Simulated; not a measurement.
# Single-point calculation, with input and output: CdPd5P

- system: CdPd5P (7 atoms in the cell)
- method: DFT PBEsol, scalar-relativistic, plane waves, PAW, no spin polarisation

The structure derives from a Materials Project entry.

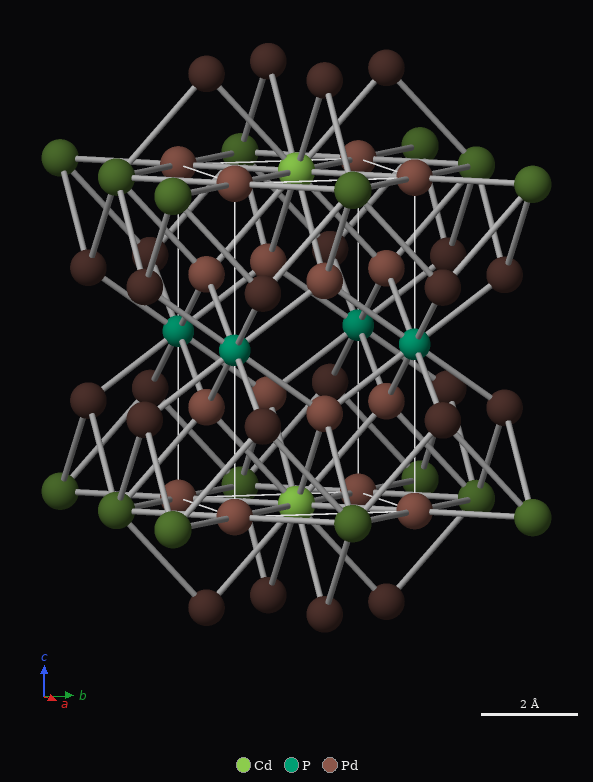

Fig. 1: The structure (ball-and-stick view of the cell of the calculation, seen slightly off an axis; neighbours outside the cell are drawn fainter).

## Key numbers

```json
{"quantity": "outcome", "value": "converged"}
{"quantity": "space group (tolerance 0.01 Å)", "value": "P4/mmm (123)"}
{"quantity": "electrons treated", "value": "115"}
{"quantity": "free energy", "value": "−43460.7252 eV"}
{"quantity": "Fermi energy", "value": "17.468 eV"}
{"quantity": "gap on the k-point mesh", "value": "none (metallic)"}
{"quantity": "pressure", "value": "−4.75 GPa"}
{"quantity": "largest force (length of the vector)", "value": "0.018 eV/Å"}
{"quantity": "hardware", "value": "2 threads of Arm Neoverse N1, 98 GiB of memory available, shared host"}
{"quantity": "wall time", "value": "52 s (CPU time 1.7 min)"}
{"quantity": "peak memory", "value": "0.59 GiB"}
```

## Input file
```yaml
crystal:
  lattice:
    - [3.94199036, 0.0, 0.0]
    - [0.0, 3.94199036, 0.0]
    - [0.0, 0.0, 7.01002303]
  atoms:
    - { symbol: Cd, position: [0.5, 0.5, 0.0] }
    - { symbol: P, position: [0.0, 0.0, 0.5] }
    - { symbol: Pd, position: [0.0, 0.0, 0.0] }
    - { symbol: Pd, position: [0.5, 0.0, 0.69928432] }
    - { symbol: Pd, position: [0.0, 0.5, 0.69928432] }
    - { symbol: Pd, position: [0.5, 0.0, 0.30071568] }
    - { symbol: Pd, position: [0.0, 0.5, 0.30071568] }
basis:
  ecutwfc: 420
  fft_grid_basis: typed
kpoints:
  mp_grid: { grid: [8, 8, 6] }
hamiltonian:
  xc: pbesol
  pseudopotentials: { kind: paw }
scf:
  occupations: { method: gaussian, width: 0.05 }
output:
  forces: true
  stress: true
  eigenvalues: true
  bader: true
  write_density: true
  volumetric_format: npy
```

Command:
```bash
dft run input.yaml --threads 2 --pin off --max-ram 4096MiB --backend cpu --events-out ev --progress --plain --runs-dir out
```

## Output
```
Engine: dft, aarch64-unknown-linux-gnu
Pseudopotentials: kind: paw
Pseudopotential: Cd, paw, valence charge 20, recommended cutoff 420 eV (normal), Cd.paw
Pseudopotential: P, paw, valence charge 5, recommended cutoff 420 eV (normal), P.paw
Pseudopotential: Pd, paw, valence charge 18, recommended cutoff 420 eV (normal), Pd.paw
Functional definition: PBEsol
  exchange = pbesol_x
  correlation = pbesol_c
Crystal: 7 atoms, lattice volume = 108.931 Å³
Basis set: ecut = 420 eV, 2151 PW (Γ), exchange–correlation on 54×54×96 points (8 copies of the dense FFT grid, shifted against one another)
Bands: 69, of which v1, the nominal top of the filled ones, is band 58 counted from 1 (57 counted from 0)
Symmetry: 16 space group operations
Space group: P4/mmm (ITA 123), of the structure as read, at distance tolerance 4.8e-5 Å
k-points: 60 of 384
Non-local potential: Cd, projectors of the file, l = 0: 3, l = 1: 2, l = 2: 2, l = 3: 1
Non-local potential: P, projectors of the file, l = 0: 2, l = 1: 2, l = 2: 2
Non-local potential: Pd, projectors of the file, l = 0: 2, l = 1: 2, l = 2: 2, l = 3: 1
PAW form: soft (Blöchl's): semilocal exchange-correlation on the pseudo side does not see the compensation charge
PAW frozen core: Cd, regenerated for the run's functional, and the local potential with it (the file was generated under x = pbe(κ = 0.804, μ = 0.2195149727645171), c = pbe(β = 0.06672455060314922))
PAW frozen core: P, regenerated for the run's functional, and the local potential with it (the file was generated under x = pbe(κ = 0.804, μ = 0.2195149727645171), c = pbe(β = 0.06672455060314922))
PAW frozen core: Pd, regenerated for the run's functional, and the local potential with it (the file was generated under x = pbe(κ = 0.804, μ = 0.2195149727645171), c = pbe(β = 0.06672455060314922))
PAW one-centre angular grid: Cd, 590 points (default); XC on 64 Gauss nodes
PAW one-centre angular grid: P, 110 points (default); XC on 64 Gauss nodes
PAW one-centre angular grid: Pd, 590 points (default); XC on 64 Gauss nodes
Initial density: superposition of atomic densities (neutral atoms: chi_scale 0, normalization atom), corrected by the library's trained network
Initial wavefunctions: pseudopotential atomic-orbital guess
Functional: x = pbesol(κ = 0.804, μ = 0.12345679012345678), c = pbesol(β = 0.046)
SCF iter   1: F=—  HF=-43460.759390 eV  |F-HF|=—  |Δ(HF+E_count)|=         —  Δρ=1.11e-2  dr2=1.36e-1  ethr=1.77e-3  ⟨swp⟩=6.1  Hψ=15974  notcnv=0  defer=15
preconditioner: auto → Kerker (q_TF=auto, 2.753 Å⁻¹)  [metal: Δε(μ)=0.018 eV  Ē_g=9.198 eV  σ=0.050 eV  W_gap=0.20  n_scr=38 (ndim 8)  ℏωp=29.1 eV  f_vac=0.007  D(μ)=2.91/eV (n_scr^D=16)]
SCF iter   2: F=—  HF=-43460.731888 eV  |F-HF|=—  |Δ(HF+E_count)|=   2.75e-2  Δρ=4.57e-3  dr2=2.60e-2  ethr=1.18e-4  ⟨swp⟩=2.7  Hψ=6608  notcnv=0  defer=311
SCF iter   3: F=—  HF=-43460.725670 eV  |F-HF|=—  |Δ(HF+E_count)|=   6.22e-3  Δρ=1.01e-3  dr2=1.79e-3  ethr=2.26e-5  ⟨swp⟩=2.0  Hψ=5131  notcnv=0  defer=311
SCF iter   4: F=—  HF=-43460.725281 eV  |F-HF|=—  |Δ(HF+E_count)|=   3.89e-4  Δρ=2.67e-4  dr2=1.97e-4  ethr=1.56e-6  ⟨swp⟩=2.0  Hψ=5463  notcnv=0  defer=311
SCF iter   5: F=—  HF=-43460.725239 eV  |F-HF|=—  |Δ(HF+E_count)|=   4.20e-5  Δρ=9.41e-5  dr2=9.60e-6  ethr=1.72e-7  ⟨swp⟩=2.0  Hψ=5551  notcnv=0  defer=311
SCF iter   6: F=—  HF=-43460.725247 eV  |F-HF|=—  |Δ(HF+E_count)|=   8.18e-6  Δρ=3.47e-5  dr2=1.51e-6  ethr=8.35e-9  ⟨swp⟩=2.0  Hψ=6765  notcnv=0  defer=311
SCF iter   7: F=—  HF=-43460.725247 eV  |F-HF|=—  |Δ(HF+E_count)|=   1.78e-8  Δρ=1.03e-5  dr2=2.37e-7  ethr=1.31e-9  ⟨swp⟩=2.0  Hψ=6875  notcnv=0  defer=311
SCF iter   8: F=-43460.725247 eV  HF=-43460.725247 eV  |F-HF|=4.90e-8  |Δ(HF+E_count)|=   1.48e-8  Δρ=3.65e-6  dr2=6.61e-8  ethr=8.70e-11  ⟨swp⟩=9.8  Hψ=17792  notcnv=0
SCF 1 converged in 8 iterations: F = -43460.725247 eV  dr2 = 6.61e-8
  greatest PAW one-centre occupation: 1.000 electrons in one spin orbital (limit 2), on the Cd atom at site 0 (counted from 0), in its partial waves of l = 0
SCF converged after 8 iterations
Free energy (F): -43460.725247 eV
Harris-Foulkes:  -43460.725247 eV  (|F-HF|=4.90e-8)
Internal energy: -43460.722103 eV  (E = F + TS)
E sigma→0 (E₀):  -43460.723675 eV
Entropy (-TS):   -0.003144 eV (-0.449 meV/atom)
Fermi energy:    17.468163 eV
--- Per-component energies (eV) ---
  E_band       = -1167.784248
  E_kinetic    = 3148.955026
  E_local      = -12865.579886  (includes V_loc(G=0)·N_el)
  E_nonlocal   = 1165.577965
  E_hartree    = 5460.507561
  E_xc         = -1077.510667
  E_vxc        = -1341.187344  (∫ρ·V_xc dr)
  E_paw        = -22993.043099  (= ΣΔE_a)
  E_vpaw       = -2196.575106  (= ΣTr[D̂ρ^β])
  E_aug_tail   = 0.001044  (compensation charges beyond the density's cutoff)
  E_ewald      = -16301.530723
  E_core_change = 1.900676  (= ΣΔE_core)
  E_smearing   = -0.003144  (= −TS)
  E_closure    = -0.000000  (closes the sum)
  Σ components = -43460.725247   (vs F -43460.725247, Δ=0.00e0)
--- Forces (eV/Å), atoms counted from 1 ---
  atom   1  Cd     0.00000000     0.00000000     0.00000000
  atom   2  P     -0.00000000    -0.00000000     0.00000000
  atom   3  Pd     0.00000000     0.00000000     0.00000000
  atom   4  Pd     0.00000000     0.00000000    -0.01769309
  atom   5  Pd     0.00000000     0.00000000    -0.01769309
  atom   6  Pd     0.00000000     0.00000000     0.01769309
  atom   7  Pd     0.00000000     0.00000000     0.01769309
  max |Σ_I F_I| component: 3.47e-18 eV/Å
--- Stress (GPa, compression-positive) ---
       -4.602185       0.000000       0.000000
        0.000000      -4.602185       0.000000
        0.000000       0.000000      -5.046303
  P = ⅓ Tr σ = -4.7502 GPa (-47.502 kbar)
--- Band table (eV; the first three rows and the last of 60) ---
  k-point 0: bands = ["-84.2292", "-66.7520", "-66.7441", "-66.7205", "-66.7129", "-66.1420", "-45.3196", "-45.3196", "-45.3127", "-32.6826", "-32.6826", "-32.6696", "-32.6696", "-32.5660", "-32.5247", "-32.4713", "-32.4292", "-32.3279", "-32.3279", "-32.3197", "-32.3197", "-31.9243", "-31.9243", "-31.8685", "5.2525", "9.2824", "9.3877", "9.4029", "9.5372", "9.5372", "10.3953", "10.8684", "11.8098", "11.8098", "12.9026", "12.9688", "13.1846", "13.2565", "13.6633", "14.0203", "14.0203", "14.0453", "15.1675", "15.1675", "15.7686", "15.7832", "15.9522", "16.0406", "16.0406", "16.1497", "16.3460", "16.3712", "16.5121", "16.5121", "16.6069", "17.3622", "17.4016", "17.8007", "17.8007", "20.3657", "21.1562", "23.2392", "23.3625", "23.3625", "23.6720", "23.6720", "25.4102", "26.6723", "27.1326"]
  k-point 1: bands = ["-84.2292", "-66.7520", "-66.7441", "-66.7205", "-66.7129", "-66.1420", "-45.3196", "-45.3196", "-45.3127", "-32.6822", "-32.6822", "-32.6700", "-32.6700", "-32.5672", "-32.5246", "-32.4697", "-32.4293", "-32.3279", "-32.3279", "-32.3197", "-32.3197", "-31.9243", "-31.9243", "-31.8688", "5.2632", "9.2867", "9.3888", "9.4032", "9.5323", "9.5323", "10.2210", "11.0088", "11.8201", "11.8201", "12.9165", "12.9616", "13.0895", "13.2624", "13.7852", "14.0761", "14.0761", "14.0998", "15.2257", "15.2257", "15.5283", "15.6692", "15.8634", "15.8634", "16.1519", "16.1711", "16.2986", "16.2986", "16.3252", "16.3920", "16.8098", "17.3623", "17.4015", "18.2171", "18.2171", "19.9366", "21.4351", "22.5079", "22.5079", "23.2429", "24.5251", "24.5251", "25.4114", "26.6229", "26.7343"]
  k-point 2: bands = ["-84.2291", "-66.7519", "-66.7442", "-66.7205", "-66.7129", "-66.1420", "-45.3196", "-45.3196", "-45.3127", "-32.6812", "-32.6812", "-32.6710", "-32.6710", "-32.5697", "-32.5243", "-32.4667", "-32.4296", "-32.3280", "-32.3280", "-32.3196", "-32.3196", "-31.9243", "-31.9243", "-31.8693", "5.2852", "9.2955", "9.3901", "9.4039", "9.5225", "9.5225", "9.9852", "11.1977", "11.8401", "11.8401", "12.7799", "12.9480", "13.0922", "13.2734", "13.9506", "14.2291", "14.2291", "14.2525", "15.1140", "15.3702", "15.3702", "15.4404", "15.4404", "15.7939", "16.0650", "16.0650", "16.1564", "16.3134", "16.3346", "16.4034", "17.0761", "17.3624", "17.4013", "18.9648", "18.9648", "19.3227", "21.5806", "21.5806", "21.7413", "23.2501", "25.4110", "25.4870", "25.4870", "26.3823", "26.5581"]
  k-point 59: bands = ["-84.2291", "-66.7361", "-66.7361", "-66.7284", "-66.7284", "-66.1420", "-45.3203", "-45.3203", "-45.3127", "-32.7755", "-32.7569", "-32.5505", "-32.5443", "-32.5443", "-32.5412", "-32.4582", "-32.4518", "-32.4518", "-32.4484", "-32.2489", "-32.2413", "-31.9238", "-31.9238", "-31.8695", "6.0689", "9.2952", "9.3942", "9.3942", "9.6505", "9.8458", "11.5205", "11.5205", "12.3528", "12.9397", "13.1315", "13.3549", "13.3549", "13.7553", "13.7553", "13.8536", "14.5788", "15.0276", "15.0372", "15.0372", "15.1280", "15.1280", "15.2139", "15.2764", "15.2764", "15.3787", "15.3787", "15.8584", "15.9620", "16.4421", "16.6460", "16.8590", "17.1083", "18.1159", "18.1159", "18.6769", "18.6769", "18.9993", "22.5863", "23.3055", "24.5840", "24.5840", "24.6557", "24.9064", "24.9064"]
--- Bader charges: 7 sites ---
  site symbol  charge [e]  shift [e]
     0     Cd      0.4752     0.0000
     1      P      0.1503     0.0102
     2     Pd     -0.2327     0.0000
     3     Pd     -0.0982     0.0026
     4     Pd     -0.0982     0.0026
     5     Pd     -0.0982     0.0026
     6     Pd     -0.0982     0.0026
  estimated error of the sums over rays = 4.7e-4 e
```

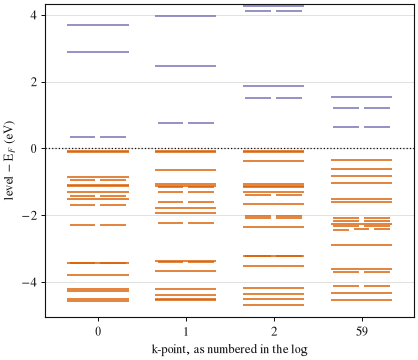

Fig. 2: Kohn–Sham levels near the Fermi level (dotted) at the few k-points that the log prints; levels within 0.02 eV of each other stand side by side. The system is metallic on the full mesh.
